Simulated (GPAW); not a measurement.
# Bands of Ga₂AsP along high-symmetry lines

Ga₂AsP (space group R3m, No. 160); a = 3.930 Å and c = 19.252 Å. These bands were computed with LDA in GPAW (a plane-wave cutoff of 450 eV). Dots are the computed points. Zero is the top of the valence band.

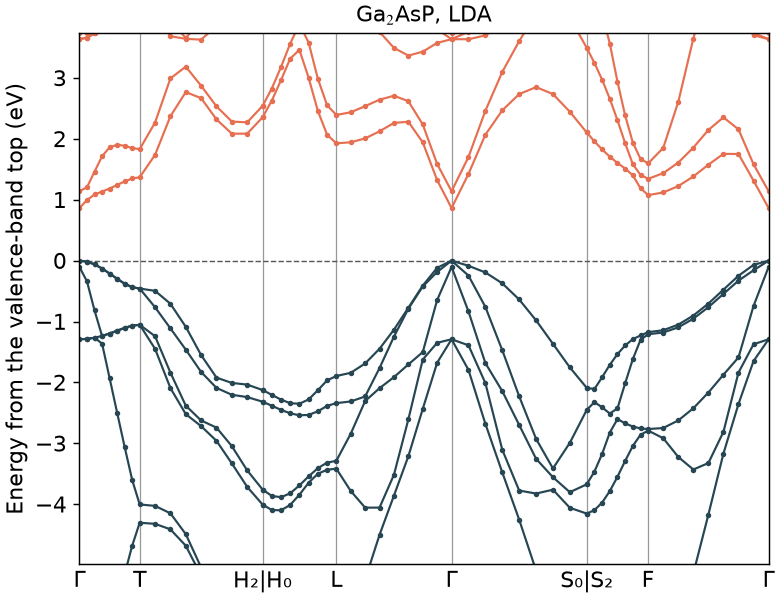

Both band edges lie at Γ on this path. The smallest gap on the path, 0.86 eV, is a vertical one to within 0.01 eV. Gaps from LDA tend to fall short of measured ones, often by a third or more. The run leaves out spin–orbit coupling, which splits some of these bands by up to a few tenths of an eV. The run says nothing on whether this crystal structure is the stable one.

```
point  highest filled (eV)  lowest empty (eV)  difference (eV)
    Γ                 0.00               0.86             0.86
    T                −0.46               1.37             1.83
   H₂                −2.12               2.35             4.48
   H₀                −2.12               2.35             4.48
    L                −1.89               1.93             3.82
   S₀                −2.09               2.10             4.19
   S₂                −2.09               2.10             4.19
    F                −1.17               1.08             2.25
```

Wall times in the study that this comes from, which may hold more runs than are used here (GPAW, LDA, Ga2AsP, 4 atoms, cutoff 450 eV), all on 4 MPI ranks of Arm Neoverse V2, shared host:

| run | k-mesh | wall time |
| --- | --- | --- |
| SCF | 8×8×8 | 20 s |
| bands | – | 14 s |

Each time is that of one step. Some steps read the files of earlier runs, which need not all be listed here.
